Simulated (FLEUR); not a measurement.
# A series of single points on AsP

System: AsP (R3m, 2 atoms in the cell).
Method: Kohn-Sham DFT of a periodic cell, PBE, all-electron, no spin polarisation (FLEUR MaX-R8.1 (later development tree)).

The 7 runs differ only in the geometry, by an even scaling of the cell at fixed fractional positions. The structure derives from a Materials Project entry.

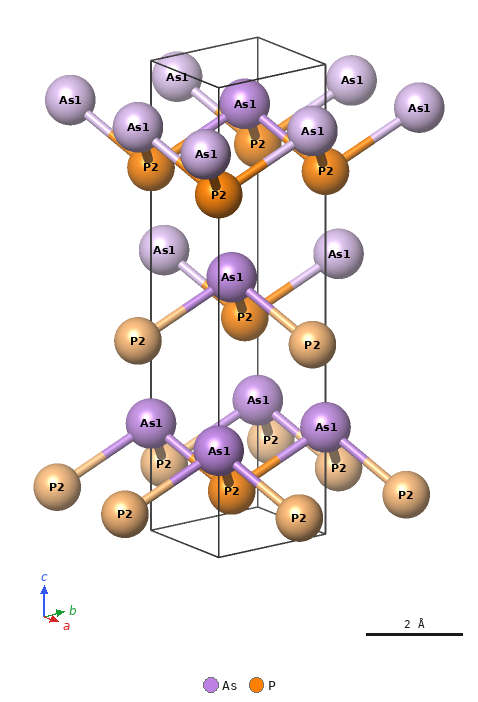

Figure 1. The structure of run 4 (ball-and-stick view of the cell 3 times as large as that of the calculation, set on its symmetry axes, seen slightly off an axis; neighbours outside the cell are drawn fainter; atoms are numbered from 1 in the order of the input).

**Input of run 4**
```
<?xml version="1.0" encoding="UTF-8" standalone="no"?>
<fleurInput fleurInputVersion="0.39">
   <comment>
      AsP                                                                                                 
   </comment>
   <calculationSetup>
      <cutoffs Kmax="5.03" Gmax="15.6" GmaxXC="15.6" numbands="0"/>
      <scfLoop itmax="60" minDistance="0.00001" maxIterBroyd="15" imix="Anderson" alpha="0.05" precondParam="0.0" spinf="2.0" sdNocoIR="T"/>
      <coreElectrons ctail="T" frcor="F" kcrel="0" coretail_lmax="0"/>
      <xcFunctional name="pbe" relativisticCorrections="F"/>
      <magnetism jspins="1"/>
      <soc l_soc="F" theta="0.0" phi="0.0" spav="F"/>
      <expertModes spex="0" secvar="F"/>
      <geometryOptimization l_f="T" forcealpha="1.0" forcemix="BFGS" epsdisp="0.0005" epsforce="0.0002"/>
      <ldaU l_linMix="F" mixParam="0.05" spinf="1.0"/>
   </calculationSetup>
   <cell>
      <bzIntegration valenceElectrons="32.0" mode="hist" fermiSmearingEnergy="0.00183747">
         <kPointListSelection listName="default-1"/>
         <!-- k-points included here -->
         <xi:include xmlns:xi="http://www.w3.org/2001/XInclude" href="kpts.xml"> </xi:include>
      </bzIntegration>
      <!-- symmetry operations included here -->
      <xi:include xmlns:xi="http://www.w3.org/2001/XInclude" href="sym.xml"> </xi:include>
      <bulkLattice scale="1.0">
         <bravaisMatrix>
            <row-1>    3.4820702356599265     2.0103741878266534     6.2857480611808834</row-1>
            <row-2>   -3.4820702356599265     2.0103741878266534     6.2857480611808834</row-2>
            <row-3>    0.0000000000000000    -4.0207483758422793     6.2857480611808834</row-3>
         </bravaisMatrix>
      </bulkLattice>
   </cell>
   <atomSpecies>
      <species name="Arsenic (As)" element="As" atomicNumber="33">
         <mtSphere radius="2.21" gridPoints="753" logIncrement="0.016"/>
         <atomicCutoffs lmax="9" lnonsphr="7"/>
         <electronConfig flipSpins="F">
            <coreConfig>(1s1/2) (2s1/2) (2p1/2) (2p3/2) (3s1/2)</coreConfig>
            <valenceConfig>(3p1/2) (3p3/2) (4s1/2) (3d3/2) (3d5/2) (4p1/2) (4p3/2)</valenceConfig>
            <stateOccupation state="(4p1/2)" spinUp="0.500000" spinDown="0.500000"/>
            <stateOccupation state="(4p3/2)" spinUp="1.000000" spinDown="1.000000"/>
         </electronConfig>
         <energyParameters s="4" p="4" d="3" f="4"/>
         <lo type="SCLO" l="1" n="3" eDeriv="0"/>
         <lo type="SCLO" l="1" n="3" eDeriv="1"/>
         <lo type="HELO" l="2" n="4" eDeriv="0"/>
         <lo type="HELO" l="2" n="4" eDeriv="1"/>
         <lo type="SCLO" l="0" n="4" eDeriv="2"/>
         <lo type="SCLO" l="3" n="4" eDeriv="2"/>
      </species>
      <species name="Phosphorous (P)" element="P" atomicNumber="15">
         <mtSphere radius="1.95" gridPoints="665" logIncrement="0.017"/>
         <atomicCutoffs lmax="8" lnonsphr="6"/>
         <electronConfig flipSpins="F">
            <coreConfig>(1s1/2) (2s1/2)</coreConfig>
            <valenceConfig>(2p1/2) (2p3/2) (3s1/2) (3p1/2) (3p3/2)</valenceConfig>
            <stateOccupation state="(3p1/2)" spinUp="0.500000" spinDown="0.500000"/>
            <stateOccupation state="(3p3/2)" spinUp="1.000000" spinDown="1.000000"/>
         </electronConfig>
         <energyParameters s="3" p="3" d="3" f="4"/>
         <lo type="SCLO" l="1" n="2" eDeriv="0"/>
         <lo type="SCLO" l="0" n="3" eDeriv="2"/>
         <lo type="SCLO" l="2" n="3" eDeriv="2"/>
         <lo type="SCLO" l="3" n="4" eDeriv="2"/>
      </species>
   </atomSpecies>
   <atomGroups>
      <atomGroup species="Arsenic (As)">
         <relPos label="                   1">-.2274770000 -.2274770000 -.2274770000</relPos>
         <force calculate="T" relaxXYZ="TTT"/>
      </atomGroup>
      <atomGroup species="Phosphorous (P)">
         <relPos label="                   2">.2274770000 .2274770000 .2274770000</relPos>
         <force calculate="T" relaxXYZ="TTT"/>
      </atomGroup>
   </atomGroups>
   <output dos="F" band="F" slice="F">
      <checks vchk="F" cdinf="F"/>
      <bandDOS minEnergy="-.5*Htr" maxEnergy="0.5*Htr" sigma="0.015" storeEVData="T"/>
      <vacuumDOS vacdos="F" integ="F" star="F" nstars="0" locx1="0.0" locy1="0.0" locx2="0.0" locy2="0.0" nstm="0" tworkf="0.0"/>
      <unfoldingBand unfoldBand="F" supercellX="1" supercellY="1" supercellZ="1"/>
      <plotting iplot="0" polar="F">
         <plot TwoD="T" vec1="  1.0  0.0  0.0" vec2="  0.0  1.0  0.0" vec3="  0.0  0.0  1.0" zero="  0.0  0.0  0.0" file="plot"/>
      </plotting>
      <chargeDensitySlicing numkpt="0" minEigenval="0.0" maxEigenval="0.0" nnne="0" pallst="F"/>
      <specialOutput eonly="F"/>
      <moessbauerParams electricFieldGradient="T" isomerShift="T" coreHyperfine="T" valenceHyperfine="T"/>
      <magneticCircularDichroism mcd="F" energyLo="-10.0" energyUp="0.0"/>
   </output>
  <!-- We include the file relax.xml here to enable relaxations (see documentation) -->
  <xi:include xmlns:xi="http://www.w3.org/2001/XInclude" href="relax.xml"> <xi:fallback/> </xi:include>
</fleurInput>
```

Command:
```bash
inpgen -f crystal.txt -profile fastHighL; fleur_MPI
```

Lattice vectors (Å) and fractional positions of run 4:
```
   1.842632    1.063844    3.326275
  -1.842632    1.063844    3.326275
   0.000000   -2.127688    3.326275
As  0.772523  0.772523  0.772523
P   0.227477  0.227477  0.227477
```

Run 6 has the same physical settings and fractional positions; its lattice vectors (Å) are:
```
   1.866880    1.077844    3.370046
  -1.866880    1.077844    3.370046
   0.000000   -2.155688    3.370046
```

**Results, with one run withheld**

| run | volume per atom (Å³) | free energy per atom, from the lowest run given (meV) | gap on the mesh (eV) |
| --- | --- | --- | --- |
| 1 | 18.388 | 16.19 | 0.00 |
| 2 | 18.779 | 6.33 | 0.00 |
| 3 | 19.170 | 1.09 | 0.00 |
| 4 | 19.561 | 0.00 | 0.00 |
| 5 | 19.952 | 2.66 | 0.02 |
| 6 | 20.344 | ? | ? |
| 7 | 20.735 | 17.84 | 0.11 |

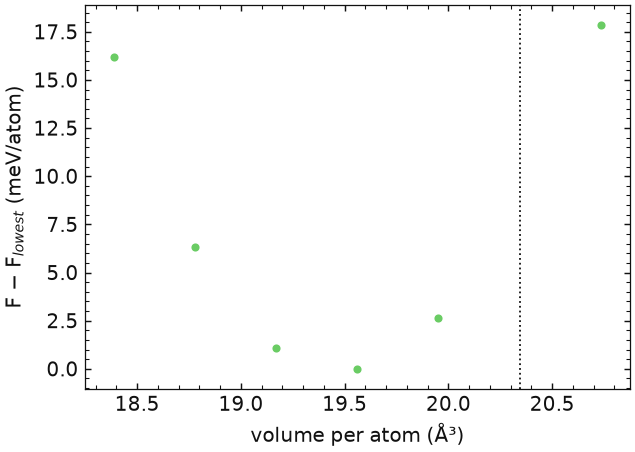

Figure 2. Free energy per atom of the runs given; the dotted line marks run 6.

Fit the runs given and predict run 6.

A cubic polynomial in V^(−2/3) (the Birch–Murnaghan form), fitted to the 6 runs given, misses them by under 0.01 meV per atom. With x = V^(−2/3) − 0.13848 Å⁻², it reads F = −0.038502 + 361.42 x + 5.6083e+05 x² + 2.4223e+05 x³ (meV per atom). At run 6 it gives 8.73 meV per atom, and the run itself gives 8.71. The fit has its minimum at 19.473 Å³ per atom, where V d²F/dV² gives 78.3 GPa. Cell shape and fractional positions are held, so this is the stiffness under even scaling; the relaxed bulk modulus wasn't computed. The gap on the mesh lies between 0.00 eV (run 1) and 0.11 eV (run 7); run 6 has 0.07 eV. These are gaps of this functional on this mesh, which can miss the band edges; they aren't the measured gap.

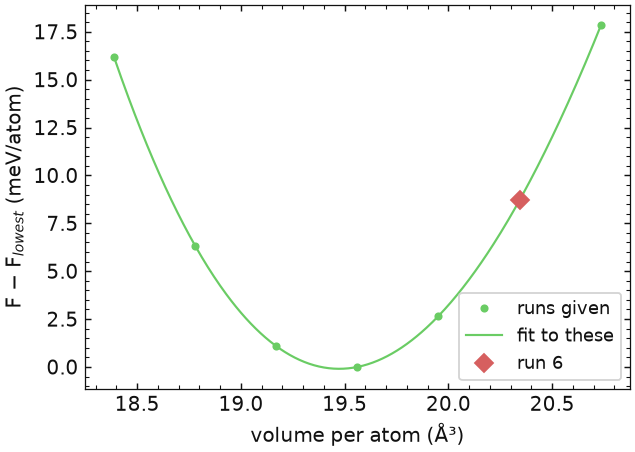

Figure 3. The fit and the withheld run.

**Output (run 6)**
```
Welcome to FLEUR        (www.flapw.de)
      MaX-Release 8.1          (www.max-centre.eu)

 ========== k-point set info ==========
 Selected k-point list: default-1
 k-point list type: mesh
 9 x 9 x 9
 Number of k points: 85

 ------------Calculation Setup---------------------------
 Number of MPI-tasks      :            1
 Number of PE/node        :            1
 Number of OMP-threads    :            1
 Most efficient MPI parallelization for:
           1           5          17          85
 Additional eigenvalue parallelization possible
 Number of basis functions:          700
 Approximate size of matrices (H+S) per k-point:         0.015 GB
 --------------------------------------------------------

 Iteration:     1   Distance:       5.46670132 me/bohr^3

 Iteration:     2   Distance:       5.06870058 me/bohr^3

 Iteration:     3   Distance:       2.55721028 me/bohr^3

 Iteration:     4   Distance:       0.54403417 me/bohr^3

 Iteration:     5   Distance:       0.46449746 me/bohr^3

 Iteration:     6   Distance:       0.11769037 me/bohr^3

 Iteration:     7   Distance:       0.05868187 me/bohr^3

 Iteration:     8   Distance:       0.02398785 me/bohr^3

 Iteration:     9   Distance:       0.00610285 me/bohr^3

 Iteration:    10   Distance:       0.00563400 me/bohr^3

 Iteration:    11   Distance:       0.00066209 me/bohr^3

 Iteration:    12   Distance:       0.00017283 me/bohr^3

 Iteration:    13   Distance:       0.00011677 me/bohr^3

 Iteration:    14   Distance:       0.00002467 me/bohr^3

 Iteration:    15   Distance:       0.00001290 me/bohr^3

 Iteration:    16   Distance:       0.00001152 me/bohr^3

 Iteration:    17   Distance:       0.00000439 me/bohr^3

 ********************************************************************
 Run finished successfully
 Stop message:
   all done
 ********************************************************************
```

Wall time of the runs with 2 atoms in the input: PBE equation of state (6 runs), 5.2 to 7.2 min each; PBE single point, 7.9 min. They ran on one thread of Arm Neoverse V1. This isn't a like-for-like benchmark. The hosts were shared with other jobs.
